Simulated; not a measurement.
# Fe₃Ge: which moments are parallel?

Fe₃Ge (space group Pm3̄m, No. 221). Collinear spins, PBEsol. Red arrows stand for moments up, blue ones for moments down; the arrows' direction in space is only a way to draw them. Other atoms are drawn small. Thin lines mark a cell that repeats in the calculation.

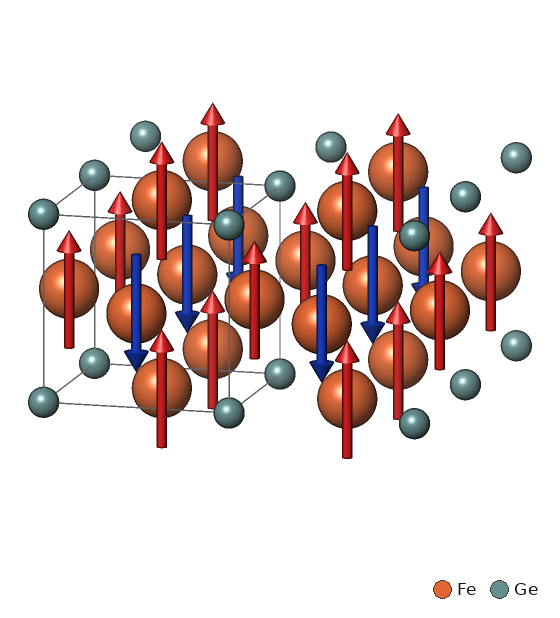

The Fe atoms carry 1.87 to 2.06 μB each, as the program attributes them to the atoms. The moments don't cancel: 2.21 μB remain in this cell. Whether this order is the lowest in energy takes runs of other orders to tell.

Run time: 20 s on 4 threads of Intel Xeon Platinum 8488C (Sapphire Rapids), shared host (SCF, PBEsol, spin-polarised, Fe3Ge, 4 atoms, k-mesh 12×12×12, cutoff 420 eV).
